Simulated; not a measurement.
The input:

```
crystal:
  lattice:
    - [4.0276067257, -2.9e-09, 0.0]
    - [-2.0138033604, 3.4880097424, 0.0]
    - [0.0, 0.0, 4.916101758]
  atoms:
    - { symbol: "Y", position: [0.3333333333, 0.6666666667, 0.75] }
    - { symbol: "Y", position: [0.6666666667, 0.3333333333, 0.25] }
    - { symbol: "N", position: [0.3333333333, 0.6666666667, 0.25] }
    - { symbol: "N", position: [0.6666666667, 0.3333333333, 0.75] }
basis:
  ecutwfc: 420
kpoints:
  mp_grid: { grid: [12, 12, 6] }
  band_path:
    path:
      - [[0.0, 0.0, 0.0], [0.5, 0.0, 0.0], [0.33333333, 0.33333333, 0.0], [0.0, 0.0, 0.0], [0.0, 0.0, 0.5], [0.5, 0.0, 0.5], [0.33333333, 0.33333333, 0.5], [0.0, 0.0, 0.5]]
      - [[0.5, 0.0, 0.5], [0.5, 0.0, 0.0]]
      - [[0.33333333, 0.33333333, 0.5], [0.33333333, 0.33333333, 0.0]]
    npoints: 14
hamiltonian:
  xc: pbe
scf:
  occupations: { method: gaussian, width: 0.02 }
  n_extra_bands: 10
output:
  forces: true
  stress: true
  eigenvalues: true
  populations: true
  dos: { projected: true, de: 0.02, nscf_kmesh: { grid: [18, 18, 9] } }
  bader: true
  write_density: true
  write_potential: true
  elf: true
  volumetric_format: npy
```

Launched with:
```bash
dft run input.yaml --threads 1 --pin off --max-ram 2560MiB --backend cpu --events-out ev --progress --plain --runs-dir out
```

What will the band structure look like? The path is Γ–M–K–Γ–A–L–H–A|L–M|H–K.

A semiconductor. The gap along this path is 0.73 eV and indirect, from the valence-band top at Γ to the conduction-band bottom at K; the smallest direct gap is 1.00 eV, at K. The top valence level at Γ is a single band, not degenerate (spin aside). The direct gaps are 4.44 eV at L, 1.00 eV at K and 2.64 eV at M.

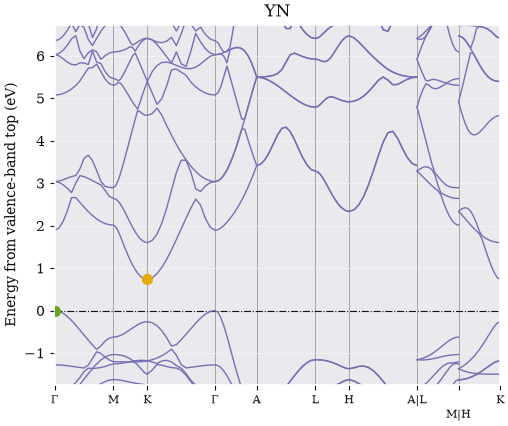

Band structure. Energies are counted from the top of the valence band.

Run time: the PBE single point behind this (4 atoms in its input) took 92 s of wall time on one thread of AMD EPYC 7571, with a peak memory of 0.51 GiB. The host was shared with other jobs. The program was a development build.
